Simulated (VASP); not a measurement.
# Density of states of Ta

Ta (space group Im3̄m, No. 229), with a = 3.291 Å. Calculated in VASP with the PBEsol functional (14 × 14 × 14 k-points). Zero is the Fermi level.

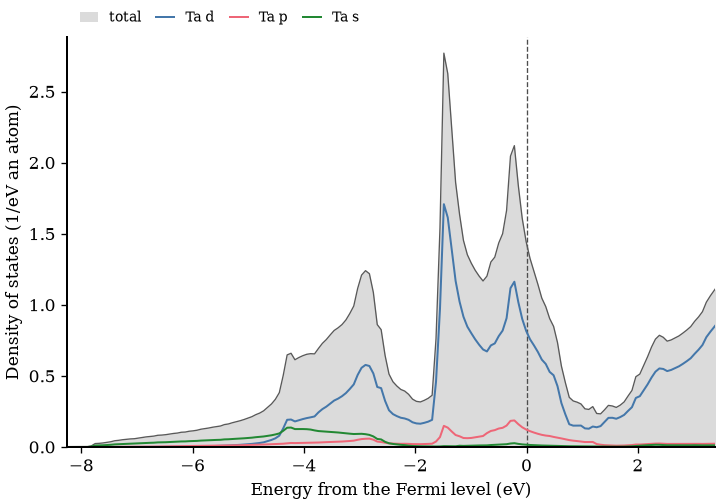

At the Fermi level there are 1.4 states per eV and atom; within 0.3 eV of it the states are mostly Ta d (about 55 %). By $\gamma = \pi^2 k_B^2 N(E_F)/3$ this means an electronic heat capacity of 3.4 mJ/(mol K²) times the temperature, before electron–phonon coupling raises it. From about −7.8 eV up to zero the filled states follow one another without a break and hold 5 electrons an atom; taken together they are mainly Ta d (about 50 %). The run's other 6 electrons an atom lie deeper. The curves by orbital and the shares of the total count only what lies inside spheres round the atoms; the rest lies between them. No spin–orbit coupling is included, which for Ta changes the states noticeably.

Run time: 6.8 s on 2 MPI ranks of Intel Xeon 6975P-C (Granite Rapids), shared host (VASP, SCF and DOS, PBEsol, Ta, 1 atom, k-mesh 14×14×14, cutoff 400 eV).
